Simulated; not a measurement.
**LiO: magnetic order and moments**

Aim, for LiO: find which magnetic order is lowest, then compute exchange couplings.

Method: DFT PBE, scalar-relativistic, plane waves, PAW.

### 1 Starting point

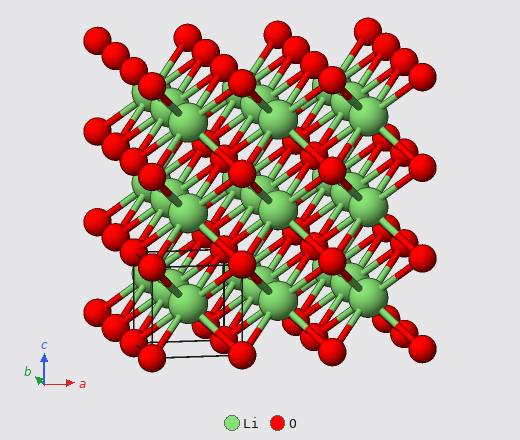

The starting structure, seen slightly off an axis (lithium green, oxygen red). 3×3×3 cells are drawn. Atoms on the faces are drawn again on the opposite ones.

As a file:

```cif
data_structure
_symmetry_space_group_name_H-M 'P 1'
_symmetry_Int_Tables_number 1
_cell_length_a 2.5381
_cell_length_b 2.5381
_cell_length_c 2.5381
_cell_angle_alpha 90.000
_cell_angle_beta 90.000
_cell_angle_gamma 90.000
_cell_volume 16.35
loop_
_atom_site_label
_atom_site_type_symbol
_atom_site_fract_x
_atom_site_fract_y
_atom_site_fract_z
_atom_site_occupancy
Li1 Li 0.50000 0.50000 0.50000 1
O1 O 0.00000 0.00000 0.00000 1
```

The structure comes from the Materials Project (structure only); it is used as listed.

### 2 The base input

Contents of input.yaml:

```yaml
crystal:
  lattice:
    - [2.538121, 0.0, 0.0]
    - [0.0, 2.538121, 0.0]
    - [0.0, 0.0, 2.538121]
  atoms:
    - { symbol: Li, position: [0.5, 0.5, 0.5] }
    - { symbol: O, position: [0.0, 0.0, 0.0], spin: 1.06 }
basis:
  ecutwfc: 420
kpoints:
  mp_grid: { grid: [16, 16, 16] }
hamiltonian:
  xc: pbe
scf:
  occupations: { method: gaussian, width: 0.1 }
output:
  forces: true
  stress: true
  eigenvalues: true
  populations: true
  write_density: true
  write_potential: true
  elf: true
  volumetric_format: npy
magnetization:
  spin_polarized: true
```

It was run beforehand and gave: -385.8211 eV/atom at zero smearing, pressure -0.80 GPa, largest force 0.000 eV/Å, no gap on the mesh, site moments O +0.97 μB, in 8 SCF cycles and 5.7 s.

### 3 Relaxing from the start: no spin polarisation

Contents of input.yaml:

```yaml
crystal:
  lattice:
    - [2.538121, 0.0, 0.0]
    - [0.0, 2.538121, 0.0]
    - [0.0, 0.0, 2.538121]
  atoms:
    - { symbol: Li, position: [0.5, 0.5, 0.5] }
    - { symbol: O, position: [0.0, 0.0, 0.0] }
basis:
  ecutwfc: 420
kpoints:
  mp_grid: { grid: [16, 16, 16] }
hamiltonian:
  xc: pbe
scf:
  occupations: { method: gaussian, width: 0.1 }
  lower_state_search: "off"
output:
  forces: true
  stress: true
  eigenvalues: true
relax:
  adjacent_minimum: "off"
  f_tol: 0.01
  max_steps: 60
  cell: { stress_tol: 0.05 }
```

Run with:

```console
> dft run input.yaml --threads 1 --pin off --max-ram 2560MiB --backend cpu --events-out ev --progress --plain --runs-dir out
```

The program printed:

```text
Warning: RAYON_NUM_THREADS=1 ignored (pool sized by the plan → 1); use --threads N
Engine: dft, aarch64-unknown-linux-gnu
Pseudopotentials: kind: paw
Pseudopotential: Li, paw, valence charge 3, recommended cutoff 420 eV (normal), Li.paw
Pseudopotential: O, paw, valence charge 6, recommended cutoff 420 eV (normal), O.paw
Functional definition: PBE
  parameter kappa = 0.804
  parameter beta = 0.06672455060314922
  exchange = pbe_x(kappa = kappa, mu = beta*pi^2/3)
  correlation = pbe_c(beta = beta)
Crystal: 2 atoms, lattice volume = 16.351 Å³
Basis set: ecut = 420 eV, 305 PW (Γ), exchange–correlation on 36×36×36 points (8 copies of the dense FFT grid, shifted against one another)
Bands: 9, of which v1, the nominal top of the filled ones, is band 5 counted from 1 (4 counted from 0)
Symmetry: 48 space group operations
Space group: Pm-3m (ITA 221), of the structure as read, at distance tolerance 2.5e-5 Å
k-points: 165 of 4096
Non-local potential: Li, projectors of the file, l = 0: 3, l = 1: 2, l = 2: 1
Non-local potential: O, projectors of the file, l = 0: 2, l = 1: 2, l = 2: 1
PAW form: soft (Blöchl's): semilocal exchange-correlation on the pseudo side does not see the compensation charge
PAW one-centre angular grid: Li, 110 points (default); XC on 64 Gauss nodes
PAW one-centre angular grid: O, 110 points (default); XC on 64 Gauss nodes
Initial density: superposition of atomic densities (neutral atoms: chi_scale 0, normalization atom), corrected by the library's trained network
Initial wavefunctions: pseudopotential atomic-orbital guess
Functional: x = pbe(κ = 0.804, μ = 0.2195149727645171), c = pbe(β = 0.06672455060314922)
SCF iter   1: F=—  HF=-771.552830 eV  |F-HF|=—  |Δ(HF+E_count)|=         —  Δρ=1.48e-3  dr2=1.65e-4  ethr=1.77e-3  ⟨swp⟩=5.1  Hψ=9033  notcnv=0
preconditioner: auto → none  [metal: Δε(μ)=0.006 eV  Ē_g=19.533 eV  σ=0.100 eV  W_gap=0.03  n_scr=0 (ndim 8)  ℏωp=24.3 eV  f_vac=0.000  D(μ)=1.63/eV (n_scr^D=18)]
SCF iter   2: F=—  HF=-771.552774 eV  |F-HF|=—  |Δ(HF+E_count)|=   5.60e-5  Δρ=1.59e-3  dr2=3.60e-4  ethr=1.84e-6  ⟨swp⟩=2.2  Hψ=3239  notcnv=0
SCF iter   3: F=—  HF=-771.552697 eV  |F-HF|=—  |Δ(HF+E_count)|=   7.71e-5  Δρ=7.46e-4  dr2=8.68e-5  ethr=1.84e-6  ⟨swp⟩=2.0  Hψ=1918  notcnv=0
SCF iter   4: F=—  HF=-771.552563 eV  |F-HF|=—  |Δ(HF+E_count)|=   1.34e-4  Δρ=4.14e-4  dr2=1.36e-5  ethr=9.64e-7  ⟨swp⟩=2.1  Hψ=1997  notcnv=0
SCF iter   5: F=—  HF=-771.552575 eV  |F-HF|=—  |Δ(HF+E_count)|=   1.23e-5  Δρ=4.33e-4  dr2=2.47e-5  ethr=1.51e-7  ⟨swp⟩=1.1  Hψ=1503  notcnv=0
SCF iter   6: F=—  HF=-771.552570 eV  |F-HF|=—  |Δ(HF+E_count)|=   4.77e-6  Δρ=2.63e-4  dr2=9.67e-6  ethr=1.51e-7  ⟨swp⟩=1.0  Hψ=1485  notcnv=0
SCF iter   7: F=—  HF=-771.552568 eV  |F-HF|=—  |Δ(HF+E_count)|=   2.46e-6  Δρ=1.23e-4  dr2=2.15e-6  ethr=1.07e-7  ⟨swp⟩=1.1  Hψ=1502  notcnv=0
SCF iter   8: F=—  HF=-771.552567 eV  |F-HF|=—  |Δ(HF+E_count)|=   5.92e-7  Δρ=4.61e-5  dr2=3.02e-7  ethr=2.39e-8  ⟨swp⟩=1.4  Hψ=1651  notcnv=0
SCF iter   9: F=-771.552567 eV  HF=-771.552567 eV  |F-HF|=1.86e-8  |Δ(HF+E_count)|=   8.98e-8  Δρ=1.28e-5  dr2=2.30e-8  ethr=1.11e-9  ⟨swp⟩=2.3  Hψ=4981  notcnv=0
SCF 1 converged in 9 iterations: F = -771.552567 eV  dr2 = 2.30e-8
relax step   1: F+E_penalty+E_count = -771.55256728 eV  Δ(F+E_penalty+E_count) = +0.000e0 eV  max|allowed force component| = 2.178e-30 eV/Å  Δτ_max = 0.0000 Å  P = -4.439 GPa  Ω = 16.351 Å³  (9 SCF iters, dr2 threshold 1.00e-7 eV, accepted)
Crystal: 2 atoms, lattice volume = 15.985 Å³
Initial density: handed on by an earlier stage of this run
Initial wavefunctions: those handed on with the density
iter 1 solved again at ethr=7.17e-7 eV; its pass at ethr=3.10e-3 eV (dr2=6.45e-5 eV) is discarded
SCF iter   1: F=—  HF=-771.562472 eV  |F-HF|=—  |Δ(HF+E_count)|=         —  Δρ=9.83e-4  dr2=6.94e-5  ethr=7.17e-7  ⟨swp⟩=1.7  Hψ=11888  notcnv=0
preconditioner: auto → none  [metal: Δε(μ)=0.007 eV  Ē_g=19.765 eV  σ=0.100 eV  W_gap=0.04  n_scr=0 (ndim 8)  ℏωp=24.6 eV  f_vac=0.000  D(μ)=1.58/eV (n_scr^D=18)]
SCF iter   2: F=—  HF=-771.562315 eV  |F-HF|=—  |Δ(HF+E_count)|=   1.57e-4  Δρ=2.74e-4  dr2=6.17e-6  ethr=7.17e-7  ⟨swp⟩=2.2  Hψ=1973  notcnv=0
SCF iter   3: F=—  HF=-771.562307 eV  |F-HF|=—  |Δ(HF+E_count)|=   7.41e-6  Δρ=1.44e-4  dr2=1.41e-6  ethr=6.85e-8  ⟨swp⟩=2.0  Hψ=2168  notcnv=0
SCF iter   4: F=-771.562306 eV  HF=-771.562306 eV  |F-HF|=3.62e-8  |Δ(HF+E_count)|=   9.23e-7  Δρ=1.96e-5  dr2=2.82e-8  ethr=2.22e-9  ⟨swp⟩=2.1  Hψ=4954  notcnv=0
SCF 2 converged in 4 iterations: F = -771.562306 eV  dr2 = 2.82e-8
relax step   2: F+E_penalty+E_count = -771.56230629 eV  Δ(F+E_penalty+E_count) = -9.739e-3 eV  max|allowed force component| = 5.711e-31 eV/Å  Δτ_max = 0.0000 Å  P = -2.609 GPa  Ω = 15.985 Å³  energy of the carried Pulay correction = +1.671e-3 eV  (4 SCF iters, dr2 threshold 2.00e-7 eV, accepted)
Crystal: 2 atoms, lattice volume = 15.492 Å³
iter 1 solved again at ethr=1.43e-6 eV; its pass at ethr=3.10e-3 eV (dr2=1.28e-4 eV) is discarded
SCF iter   1: F=—  HF=-771.568664 eV  |F-HF|=—  |Δ(HF+E_count)|=         —  Δρ=1.44e-3  dr2=1.53e-4  ethr=1.43e-6  ⟨swp⟩=1.5  Hψ=11890  notcnv=0
preconditioner: auto → none  [metal: Δε(μ)=0.009 eV  Ē_g=20.089 eV  σ=0.100 eV  W_gap=0.05  n_scr=0 (ndim 8)  ℏωp=25.0 eV  f_vac=0.000  D(μ)=1.51/eV (n_scr^D=18)]
SCF iter   2: F=—  HF=-771.568478 eV  |F-HF|=—  |Δ(HF+E_count)|=   1.86e-4  Δρ=3.79e-4  dr2=1.13e-5  ethr=1.43e-6  ⟨swp⟩=2.2  Hψ=2017  notcnv=0
SCF iter   3: F=—  HF=-771.568464 eV  |F-HF|=—  |Δ(HF+E_count)|=   1.40e-5  Δρ=2.02e-4  dr2=2.60e-6  ethr=1.25e-7  ⟨swp⟩=2.0  Hψ=2156  notcnv=0
SCF iter   4: F=-771.568462 eV  HF=-771.568462 eV  |F-HF|=6.38e-8  |Δ(HF+E_count)|=   2.01e-6  Δρ=2.55e-5  dr2=4.82e-8  ethr=2.22e-9  ⟨swp⟩=2.3  Hψ=5231  notcnv=0
SCF 3 converged in 4 iterations: F = -771.568462 eV  dr2 = 4.82e-8
relax step   3: F+E_penalty+E_count = -771.56846208 eV  Δ(F+E_penalty+E_count) = -6.156e-3 eV  max|allowed force component| = 9.286e-31 eV/Å  Δτ_max = 0.0000 Å  P = +0.179 GPa  Ω = 15.492 Å³  energy of the carried Pulay correction = +3.987e-3 eV  (4 SCF iters, dr2 threshold 2.00e-7 eV, accepted)
Crystal: 2 atoms, lattice volume = 15.523 Å³
iter 1 solved again at ethr=7.83e-9 eV; its pass at ethr=3.10e-3 eV (dr2=7.04e-7 eV) is discarded
SCF iter   1: F=—  HF=-771.568424 eV  |F-HF|=—  |Δ(HF+E_count)|=         —  Δρ=9.65e-5  dr2=6.42e-7  ethr=7.83e-9  ⟨swp⟩=2.2  Hψ=11275  notcnv=0
preconditioner: auto → none  [metal: Δε(μ)=0.009 eV  Ē_g=20.071 eV  σ=0.100 eV  W_gap=0.05  n_scr=0 (ndim 8)  ℏωp=24.9 eV  f_vac=0.000  D(μ)=1.51/eV (n_scr^D=18)]
SCF iter   2: F=-771.568333 eV  HF=-771.568333 eV  |F-HF|=9.39e-8  |Δ(HF+E_count)|=   9.10e-5  Δρ=2.01e-5  dr2=5.29e-8  ethr=8.85e-10  ⟨swp⟩=2.1  Hψ=4979  notcnv=0
SCF 4 converged in 2 iterations: F = -771.568333 eV  dr2 = 5.29e-8
relax step   4: F+E_penalty+E_count = -771.56833257 eV  Δ(F+E_penalty+E_count) = +1.295e-4 eV  max|allowed force component| = 9.368e-31 eV/Å  Δτ_max = 0.0000 Å  P = -0.005 GPa  Ω = 15.523 Å³  energy of the carried Pulay correction = +3.841e-3 eV  (2 SCF iters, dr2 threshold 7.97e-8 eV, accepted)
Initial wavefunctions: pseudopotential atomic-orbital guess (no wavefunctions were taken with the density)
iter 1 solved again at ethr=1.20e-6 eV; its pass at ethr=3.10e-3 eV (dr2=1.08e-4 eV) is discarded
SCF iter   1: F=—  HF=-771.565649 eV  |F-HF|=—  |Δ(HF+E_count)|=         —  Δρ=3.94e-4  dr2=3.42e-6  ethr=1.20e-6  ⟨swp⟩=2.4  Hψ=12333  notcnv=0
preconditioner: auto → none  [metal: Δε(μ)=0.009 eV  Ē_g=20.072 eV  σ=0.100 eV  W_gap=0.05  n_scr=0 (ndim 8)  ℏωp=24.9 eV  f_vac=0.000  D(μ)=1.51/eV (n_scr^D=18)]
SCF iter   2: F=—  HF=-771.565561 eV  |F-HF|=—  |Δ(HF+E_count)|=   8.78e-5  Δρ=1.79e-4  dr2=8.49e-7  ethr=3.81e-8  ⟨swp⟩=2.0  Hψ=2052  notcnv=0
SCF iter   3: F=—  HF=-771.565563 eV  |F-HF|=—  |Δ(HF+E_count)|=   1.16e-6  Δρ=5.94e-5  dr2=1.33e-7  ethr=9.44e-9  ⟨swp⟩=2.2  Hψ=1984  notcnv=0
SCF iter   4: F=—  HF=-771.565563 eV  |F-HF|=—  |Δ(HF+E_count)|=   1.14e-7  Δρ=5.23e-6  dr2=9.67e-10  ethr=1.48e-9  ⟨swp⟩=2.0  Hψ=2065  notcnv=0
SCF iter   5: F=—  HF=-771.565563 eV  |F-HF|=—  |Δ(HF+E_count)|=   2.36e-9  Δρ=5.85e-7  dr2=2.43e-11  ethr=1.07e-11  ⟨swp⟩=2.0  Hψ=2051  notcnv=0
SCF iter   6: F=-771.565563 eV  HF=-771.565563 eV  |F-HF|=1.93e-12  |Δ(HF+E_count)|=  2.92e-11  Δρ=8.57e-8  dr2=3.28e-13  ethr=1.00e-12  ⟨swp⟩=4.2  Hψ=4305  notcnv=0
SCF 5 converged in 6 iterations: F = -771.565563 eV  dr2 = 3.28e-13
relax step   5: F+E_penalty+E_count = -771.56556264 eV  Δ(F+E_penalty+E_count) = +2.770e-3 eV  max|allowed force component| = 2.999e-31 eV/Å  Δτ_max = 0.0000 Å  P = -0.388 GPa  Ω = 15.523 Å³  stress off target by 3.88e-1 GPa  SCF on the basis re-selected at this cell (its energy is not comparable with the rows above)  (6 SCF iters)
basis re-selected at this cell: Δ(F+E_penalty+E_count) = +2.770e-3 eV, ΔP = -0.383 GPa vs the last step (what re-selecting the basis moved, of the pressure what is left beyond the Pulay correction that the steps carried, after the strain that the cell walked since its last selection, with what the two solves' SCF thresholds leave and, on support functions, any second-order correction that the steps lacked; it is no measure of the basis error at this ecutwfc). This SCF's stress stands 3.88e-1 GPa from its target on what of the cell is left free (relax.cell.stress_tol is 5.00e-2 GPa) and its largest allowed force component is 3.00e-31 eV/Å (relax.f_tol is 1.00e-2 eV/Å): not within both, so this SCF does not close the relaxation
Crystal: 2 atoms, lattice volume = 15.457 Å³
iter 1 solved again at ethr=3.93e-8 eV; its pass at ethr=3.10e-3 eV (dr2=3.54e-6 eV) is discarded
SCF iter   1: F=—  HF=-771.566024 eV  |F-HF|=—  |Δ(HF+E_count)|=         —  Δρ=2.11e-4  dr2=3.32e-6  ethr=3.93e-8  ⟨swp⟩=2.4  Hψ=11249  notcnv=0
preconditioner: auto → none  [metal: Δε(μ)=0.009 eV  Ē_g=20.116 eV  σ=0.100 eV  W_gap=0.05  n_scr=0 (ndim 8)  ℏωp=25.0 eV  f_vac=0.000  D(μ)=1.50/eV (n_scr^D=18)]
SCF iter   2: F=—  HF=-771.565933 eV  |F-HF|=—  |Δ(HF+E_count)|=   9.16e-5  Δρ=5.24e-5  dr2=2.30e-7  ethr=3.68e-8  ⟨swp⟩=2.1  Hψ=2005  notcnv=0
SCF iter   3: F=-771.565932 eV  HF=-771.565932 eV  |F-HF|=5.91e-8  |Δ(HF+E_count)|=   2.66e-7  Δρ=2.82e-5  dr2=4.87e-8  ethr=2.22e-9  ⟨swp⟩=4.1  Hψ=6496  notcnv=0
SCF 6 converged in 3 iterations: F = -771.565932 eV  dr2 = 4.87e-8
relax step   6: F+E_penalty+E_count = -771.56593219 eV  Δ(F+E_penalty+E_count) = -3.696e-4 eV  max|allowed force component| = 7.560e-31 eV/Å  Δτ_max = 0.0000 Å  P = -0.000 GPa  Ω = 15.457 Å³  energy of the carried Pulay correction = +2.911e-4 eV  (3 SCF iters, dr2 threshold 2.00e-7 eV, accepted)
iter 1 solved again at ethr=1.55e-6 eV; its pass at ethr=3.10e-3 eV (dr2=1.39e-4 eV) is discarded
SCF iter   1: F=—  HF=-771.565742 eV  |F-HF|=—  |Δ(HF+E_count)|=         —  Δρ=2.96e-5  dr2=4.43e-8  ethr=1.55e-6  ⟨swp⟩=2.1  Hψ=12149  notcnv=0
eigensolver tolerance schedule: the retry pair's looser diagonalisation over-reported the residual by 3144.97 of it (diagonalisation noise at an unbounded share of the residual, at the tolerance the schedule requests for it); recorded, not acted on — ethr = c·dr2/N_el stays at c = 1.0e-1
preconditioner: auto → none  [metal: Δε(μ)=0.008 eV  Ē_g=20.116 eV  σ=0.100 eV  W_gap=0.05  n_scr=0 (ndim 8)  ℏωp=25.0 eV  f_vac=0.000  D(μ)=1.50/eV (n_scr^D=18)]
SCF iter   2: F=—  HF=-771.565653 eV  |F-HF|=—  |Δ(HF+E_count)|=   8.94e-5  Δρ=1.58e-5  dr2=1.03e-8  ethr=4.92e-10  ⟨swp⟩=2.0  Hψ=2261  notcnv=0
SCF iter   3: F=—  HF=-771.565653 eV  |F-HF|=—  |Δ(HF+E_count)|=   8.90e-9  Δρ=4.93e-6  dr2=2.83e-9  ethr=1.14e-10  ⟨swp⟩=2.0  Hψ=2225  notcnv=0
SCF iter   4: F=—  HF=-771.565653 eV  |F-HF|=—  |Δ(HF+E_count)|=  5.82e-10  Δρ=7.85e-7  dr2=3.43e-11  ethr=3.15e-11  ⟨swp⟩=2.4  Hψ=1969  notcnv=0
SCF iter   5: F=-771.565653 eV  HF=-771.565653 eV  |F-HF|=1.21e-11  |Δ(HF+E_count)|=  9.31e-11  Δρ=2.85e-7  dr2=3.66e-12  ethr=1.00e-12  ⟨swp⟩=4.1  Hψ=4354  notcnv=0
SCF 7 converged in 5 iterations: F = -771.565653 eV  dr2 = 3.66e-12
relax step   7: F+E_penalty+E_count = -771.56565281 eV  Δ(F+E_penalty+E_count) = +2.794e-4 eV  max|allowed force component| = 3.780e-31 eV/Å  Δτ_max = 0.0000 Å  P = -0.015 GPa  Ω = 15.457 Å³  stress off target by 1.50e-2 GPa  SCF on the basis re-selected at this cell (its energy is not comparable with the rows above)  (5 SCF iters)
basis re-selected at this cell: Δ(F+E_penalty+E_count) = +2.794e-4 eV, ΔP = -0.015 GPa vs the last step (what re-selecting the basis moved, of the pressure what is left beyond the Pulay correction that the steps carried, after the strain that the cell walked since its last selection, with what the two solves' SCF thresholds leave and, on support functions, any second-order correction that the steps lacked; it is no measure of the basis error at this ecutwfc). This SCF's stress stands 1.50e-2 GPa from its target on what of the cell is left free (relax.cell.stress_tol is 5.00e-2 GPa) and its largest allowed force component is 3.78e-31 eV/Å (relax.f_tol is 1.00e-2 eV/Å): within both
SCF converged after 5 iterations
Free energy (F): -771.565653 eV
Harris-Foulkes:  -771.565653 eV  (|F-HF|=1.21e-11)
Internal energy: -771.558167 eV  (E = F + TS)
E sigma→0 (E₀):  -771.561910 eV
Entropy (-TS):   -0.007486 eV (-3.743 meV/atom)
Fermi energy:    4.125481 eV
--- Per-component energies (eV) ---
  E_band       = -93.218517
  E_kinetic    = 194.692817
  E_local      = -385.174014  (includes V_loc(G=0)·N_el)
  E_nonlocal   = 15.431897
  E_hartree    = 118.318277
  E_xc         = -84.297709
  E_vxc        = -107.645856  (∫ρ·V_xc dr)
  E_paw        = -178.061662  (= ΣΔE_a)
  E_vpaw       = -47.162186  (= ΣTr[D̂ρ^β])
  E_aug_tail   = 0.002271  (compensation charges beyond the density's cutoff)
  E_ewald      = -452.470043
  E_smearing   = -0.007486  (= −TS)
  E_closure    = -0.000000  (closes the sum)
  Σ components = -771.565653   (vs F -771.565653, Δ=0.00e0)
--- Forces (eV/Å), atoms counted from 1 ---
  atom   1  Li     0.00000000    -0.00000000    -0.00000000
  atom   2  O     -0.00000000     0.00000000     0.00000000
  max |Σ_I F_I| component: 5.59e-31 eV/Å
--- Stress (GPa, compression-positive) ---
       -0.014978       0.000000       0.000000
        0.000000      -0.014978       0.000000
        0.000000       0.000000      -0.014978
  P = ⅓ Tr σ = -0.0150 GPa (-0.150 kbar)
--- Band table (eV; the first three rows and the last of 165) ---
  k-point 0: bands = ["-39.1631", "-13.7503", "3.9175", "3.9175", "3.9175", "13.4149", "21.5819", "21.5819", "25.4817"]
  k-point 1: bands = ["-39.1606", "-13.7204", "3.7133", "3.9399", "3.9399", "13.5059", "21.2834", "21.6749", "25.4281"]
  k-point 2: bands = ["-39.1535", "-13.6337", "3.1590", "4.0040", "4.0040", "13.7217", "20.7062", "21.9538", "25.2695"]
  k-point 164: bands = ["-38.9940", "-10.8268", "1.6464", "1.6464", "1.6464", "13.9732", "13.9732", "13.9732", "29.9828"]
--- Relaxed structure (5 steps of the walk, 5 accepted, 2 SCFs on fresh bases) ---
  F+E_penalty+E_count = -771.56565281 eV   max|allowed force component| = 3.780e-31 eV/Å   (the final SCF, on the basis selected at the relaxed cell)
  cell:  # Å, volume = 15.4575 Å³
    - [2.49103438968024, 4.975319023000359e-34, -9.62964972193618e-34]
    - [1.0111132208032988e-33, 2.49103438968024, 4.81482486096809e-34]
    - [0.0, 4.81482486096809e-34, 2.49103438968024]
  atoms:
    - { symbol: Li, position: [0.5, 0.5, 0.5] }
    - { symbol: O, position: [7.458392062479681e-48, -1.97604549336439e-37, 9.880227466732089e-38] }
```

Wall time 13 s (1 thread of Arm Neoverse V1, shared host); peak memory 0.29 GiB.

Relaxation path:

```
step  E - E(step 1) (eV/cell)  largest force component (eV/Å)  pressure (GPa)  volume (Å³)
   1                   0.0000                          0.0000           -4.44        16.35
   2                  -0.0097                          0.0000           -2.61        15.99
   3                  -0.0159                          0.0000            0.18        15.49
   4                  -0.0158                          0.0000            0.00        15.52
   5                  -0.0130                          0.0000           -0.39        15.52
   6                  -0.0134                          0.0000            0.00        15.46
   7                  -0.0131                          0.0000           -0.01        15.46
```

Step 1 is the start. Steps 5, 7 each repeat the geometry before them on a plane-wave basis chosen anew, so the energy can jump there without any move.

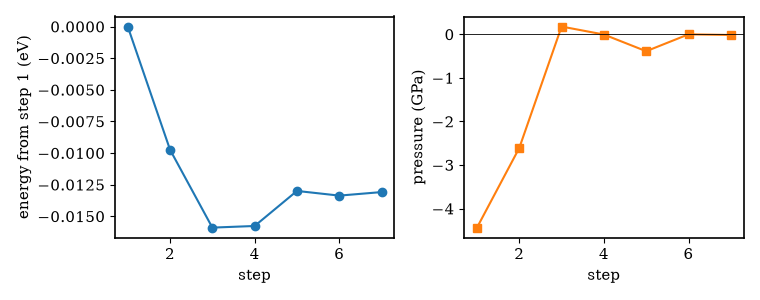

Energy and pressure along the relaxation.

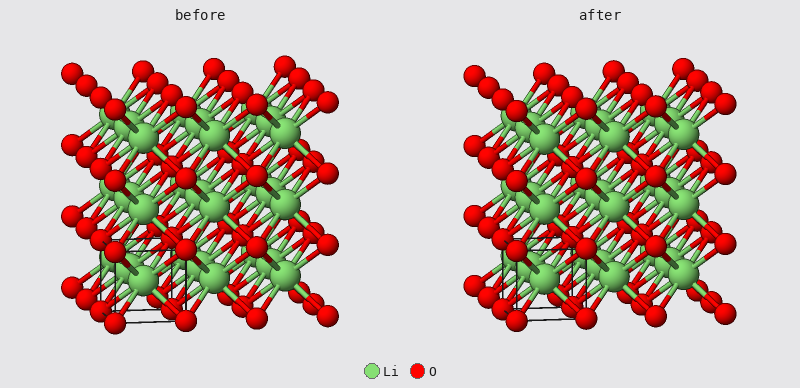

Before and after, at one scale. The change is too small to see at this scale.

|  | before | after | change |
| --- | --- | --- | --- |
| a (Å) | 2.538 | 2.491 | -1.9 % |
| b (Å) | 2.538 | 2.491 | -1.9 % |
| c (Å) | 2.538 | 2.491 | -1.9 % |
| volume (Å³/atom) | 8.18 | 7.73 | -5.5 % |
| shortest distance (Å) | 2.198 | 2.157 | -1.9 % |
| space group (0.01 Å) | Pm-3m | Pm-3m | same |

Forces and stress were held to the start's 48 operations: a distortion of lower symmetry was not tested.

Result: -385.7810 eV/atom at zero smearing, volume 7.73 Å³/atom and no gap on the mesh.

(Continued in part 2 of 4.)
